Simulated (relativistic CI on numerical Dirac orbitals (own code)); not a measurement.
Relativistic CI calculation, with input and output: La⁵⁺

System: La⁵⁺.
Method: Dirac-Coulomb-Breit CI, KLI orbitals optimised for each configuration, model QED (radiative potential, 1s self-energy scaled to tabulated hydrogen-like ionisation energies), valence Slater integrals scaled by 0.85, P86 correlation energy added to each configuration, no configuration mixing (relativistic CI on numerical Dirac orbitals, in-house).

**Input**
```
atom La  Z=57  charge=5  electrons=52
nucleus A=139  rms_radius_fm=4.8550
hamiltonian dirac-coulomb  breit=on  qed=on  c_scale=1
orbitals kli  potential=per-configuration
slater_scale 0.85
correlation p86
mixing off
configurations
  [Kr] 4d10 5s2 5p4
  [Kr] 4d10 5s 5p5
  [Kr] 4d10 5s2 5p3 5d
  [Kr] 4d10 4f 5s2 5p3
  [Kr] 4d10 5p6
  [Kr] 4d10 5s 5p4 5d
  [Kr] 4d10 5s2 5p3 5f
  [Kr] 4d10 4f 5s2 5p2 5d
  [Kr] 4d10 5s2 5p3 5g
  [Kr] 4d10 5s2 5p3 6s
  [Kr] 4d10 4f 5s 5p4
  [Kr] 4d10 5s2 5p3 6p
  [Kr] 4d10 4f2 5s 5p3
  [Kr] 4d10 5s 5p4 5f
  [Kr] 4d10 4f 5p5
  [Kr] 4d10 5s 5p4 5g
  [Kr] 4d10 5s2 5p3 6d
  [Kr] 4d10 4f 5s2 5p2 6s
  [Kr] 4d10 5s2 5p3 7s
  [Kr] 4d10 5p5 5d
  [Kr] 4d10 4f 5s2 5p2 5g
  [Kr] 4d10 5s2 5p2 5d 5f
  [Kr] 4d10 5s2 5p3 7p
  [Kr] 4d10 5s 5p3 5d2
  [Kr] 4d10 5s 5p4 6s
  [Kr] 4d10 5s 5p3 5d 6s
  [Kr] 4d10 4f 5p4 5d
  [Kr] 4d10 5s 5p4 6p
  [Kr] 4d10 4f2 5s2 5p2
  [Kr] 4d10 4f2 5s2 5p 5d
  [Kr] 4d10 4f3 5s2 5p
  [Kr] 4d10 4f2 5s 5p2 5d
  [Kr] 4d10 4f2 5s2 5p 5f
  [Kr] 4d10 4f2 5s2 5p 5g
  [Kr] 4d10 5s2 5p2 5d2
  [Kr] 4d10 5s2 5p 5d3
  [Kr] 4d10 4f 5s2 5p 5d2
  [Kr] 4d10 5s 5p2 5d3
  [Kr] 4d10 5s2 5p 5d2 5f
  [Kr] 4d10 5s2 5p 5d2 5g
end
```

The run was one of a batch that the task file lists, launched with:
```bash
python <driver script> task.json out
```

The program writes its results to a structured record and prints no log; tables and figures of this report are taken from that record.

**The lowest 30 levels**

```tsv
Configuration	Level	E (eV)	LS purity (%)	Landé g	Lifetime (s; – stable or not computed)
5p⁴	[(5p₃/₂)²] J = 2	0	84	1.421	–
5p⁴	[(5p₃/₂)²] J = 0	1.603	68	–	4.1×10⁰
5p⁴	³P₁	2.539	100	1.501	6.0×10⁻³
5p⁴	[5p₁/₂ (5p₃/₂)³] J = 2	3.781	84	1.079	6.3×10⁻³
5p⁴	[(5p₃/₂)⁴] J = 0	7.539	68	–	8.5×10⁻⁴
5p³ 4f	[5p₃/₂ 4f₅/₂] J = 3	15.27	58	1.131	6.5×10⁻³
5p³ 4f	⁵F₄	15.34	66	1.273	8.5×10⁻³
5p³ 4f	⁵F₂	15.40	77	0.999	2.2×10⁻³
5p³ 4f	⁵F₁	15.46	83	0.099	4.8×10⁻³
5p³ 4f	⁵F₅	15.57	78	1.347	6.2×10⁰
5p³ 4f	[5p₃/₂ 4f₇/₂] J = 3	15.96	40	1.095	7.4×10⁻⁴
5p³ 4f	³F₂	16.90	76	0.768	5.3×10⁻⁴
5p³ 4f	³F₄	16.93	59	1.151	2.5×10⁻⁴
5p³ 4f	[5p₁/₂ (5p₃/₂)² 4f₅/₂] J = 3	17.63	51	0.979	5.0×10⁻⁴
5p³ 4f	³G₄	17.78	57	1.132	3.7×10⁻⁴
5p³ 4f	[5p₁/₂ (5p₃/₂)² 4f₅/₂] J = 2	17.82	37	0.916	3.2×10⁻⁴
5p³ 4f	[5p₁/₂ (5p₃/₂)² 4f₅/₂] J = 4	18.23	46	1.019	6.6×10⁻³
5p³ 4f	[5p₁/₂ (5p₃/₂)² 4f₇/₂] J = 5	18.28	42	1.125	1.1×10⁻²
5p³ 4f	³D₃	18.31	56	1.189	2.3×10⁻⁴
5p³ 4f	¹P₁	18.52	68	0.877	3.4×10⁻⁴
5p³ 4f	³G₅	18.99	88	1.177	2.4×10⁻²
5p³ 4f	[5p₁/₂ (5p₃/₂)² 4f₅/₂] J = 2	19.08	37	1.115	1.3×10⁻⁴
5p³ 4f	[5p₁/₂ (5p₃/₂)² 4f₅/₂] J = 5	19.11	60	1.016	5.6×10⁻²
5p³ 4f	³F₄	19.16	60	1.125	1.1×10⁻⁴
5p³ 4f	³H₆	19.21	100	1.167	4.8×10⁻²
5p³ 4f	³D₁	19.45	98	0.520	1.6×10⁻⁴
5p³ 4f	³F₃	19.49	96	1.081	1.1×10⁻⁴
5p³ 4f	[5p₁/₂ (5p₃/₂)² 4f₇/₂] J = 2	19.51	37	1.114	1.9×10⁻⁴
5p³ 4f	³P₁	19.76	78	1.360	1.3×10⁻⁴
5p³ 4f	[5p₁/₂ (5p₃/₂)² 4f₇/₂] J = 2	19.79	52	1.033	3.1×10⁻⁴
```

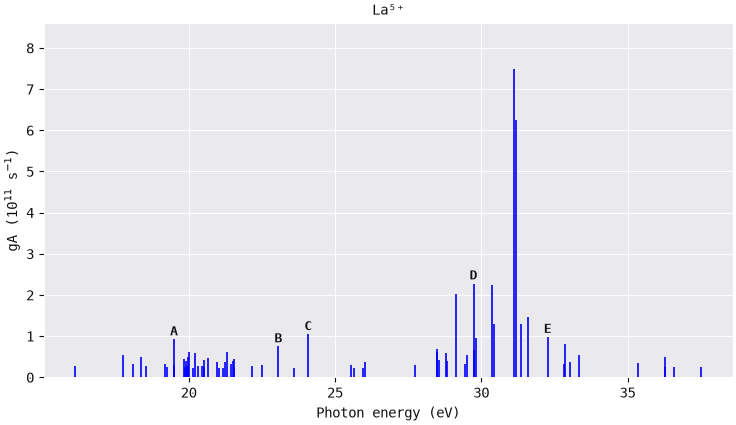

**Figure 1.** The stronger electric dipole lines (weighted rates gA) for La⁵⁺. A: 5s 5p⁴ 4f ³H°₆ → 5s² 5p³ 4f ³H₆, 19.50 eV, gA = 9.2×10¹⁰ s⁻¹; B: 5s 5p⁴ 4f ³F°₄ → 5s² 5p³ 4f ³G₅, 23.07 eV, gA = 7.5×10¹⁰ s⁻¹; C: 5s 5p⁵ ¹P°₁ → 5s² 5p⁴ [5p₁/₂ (5p₃/₂)³] J = 2, 24.09 eV, gA = 1.0×10¹¹ s⁻¹; D: 5s² 5p³ 5d [5p₁/₂ (5p₃/₂)² 5d₅/₂] J = 2 → 5s² 5p⁴ ³P₁, 29.74 eV, gA = 2.3×10¹¹ s⁻¹; E: 5s² 5p³ 5d [5p₁/₂ (5p₃/₂)² 5d₅/₂] J = 2 → 5s² 5p⁴ [(5p₃/₂)²] J = 2, 32.27 eV, gA = 9.8×10¹⁰ s⁻¹. The strongest lettered line, D, lies in the extreme ultraviolet region.

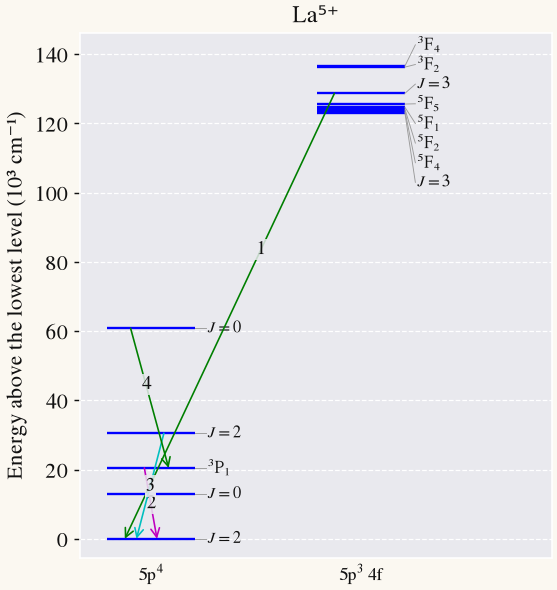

**Figure 2.** Levels of La⁵⁺ with 4 numbered transitions. Rates are at computed energies.

```tsv
No.	Upper	Lower	Type	λ (vacuum)	A (s⁻¹)
1	5p³ 4f [5p₃/₂ 4f₇/₂] J = 3	5p⁴ [(5p₃/₂)²] J = 2	E2	77.70 nm	1300
2	5p⁴ ³P₁	5p⁴ [(5p₃/₂)²] J = 2	M1	488.4 nm	160
3	5p⁴ [5p₁/₂ (5p₃/₂)³] J = 2	5p⁴ [(5p₃/₂)²] J = 2	M1	328.0 nm	150
4	5p⁴ [(5p₃/₂)⁴] J = 0	5p⁴ ³P₁	M1	247.9 nm	1100
```

Line 1 has the largest rate; it falls in the extreme ultraviolet region.

**Results in brief**

- outcome: converged
- lowest level: 5s² 5p⁴ [(5p₃/₂)²] J = 2
- first excited level: 5s² 5p⁴ [(5p₃/₂)²] J = 0, 12,930 cm⁻¹
- levels computed: 10786
- SCF iterations: 364
- hardware: 1 thread of Intel Xeon (Granite Rapids), 64 GiB of memory available, shared host
- wall time: 13 s

**Notes**

Caveats: configurations can be misplaced by up to about 7 % of their energy; low levels that differ in the count of f electrons can be misplaced by several ten thousand cm⁻¹; only a limited list of configurations is included, so lower levels can be missing; only lines among the lowest 400 of 10786 levels are drawn, so those from 5s² 5p² 4f 5d, 5s² 5p³ 6p and 5s 5p⁴ 5d are incomplete.
